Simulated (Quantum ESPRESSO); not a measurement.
# How phonons limit the conductivity of Mo

Mo, cubic, space group Im3̄m (No. 229), with a = 3.162 Å. Computed with PBE in Quantum ESPRESSO: phonons by linear response on 4 × 4 × 4 wavevectors and couplings interpolated to a 32 × 32 × 32 mesh.

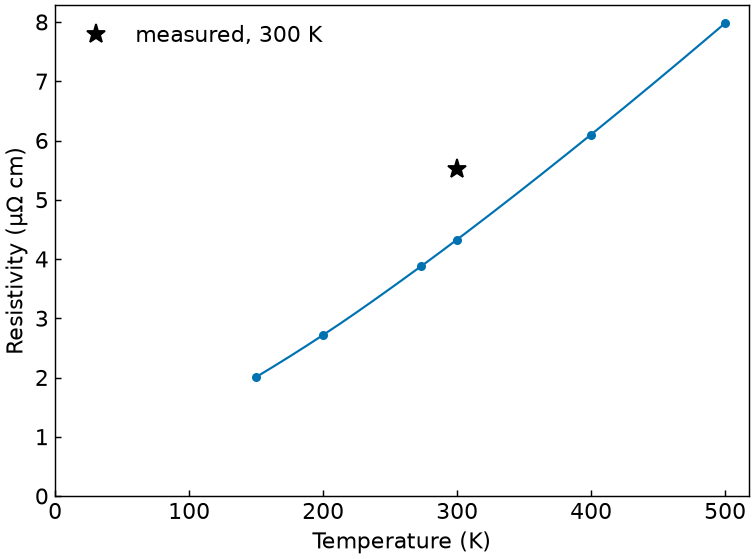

At 300 K scattering by phonons gives 4.33 μΩ cm. The measured resistivity of Mo is 5.52 μΩ cm, so the calculation is 22 % too low. Impurities, defects and surfaces, which add to the resistivity of a real sample, are left out.

Wall times in the study that this comes from, which may hold more runs than are used here (PBE, Mo, 1 atom, cutoff 1088.5 eV), all on 8 MPI ranks of Arm Neoverse N1, shared host:

| program | run | k-mesh | q-mesh | fine q-mesh | dense mesh | wall time |
| --- | --- | --- | --- | --- | --- | --- |
| Quantum ESPRESSO's pw.x | SCF | 12×12×12 | – | – | – | 5.8 s |
| Quantum ESPRESSO's ph.x | phonons by linear response | 12×12×12 | 4×4×4 | – | – | 24 min |
| Quantum ESPRESSO's epw.x | resistivity from the Boltzmann equation | 8×8×8 | 4×4×4 | 16×16×16 | 32×32×32 | 25 min |

Each time is that of one step. Some steps read the files of earlier runs, which need not all be listed here.

[This study's Quantum ESPRESSO runs used version 7.5.]
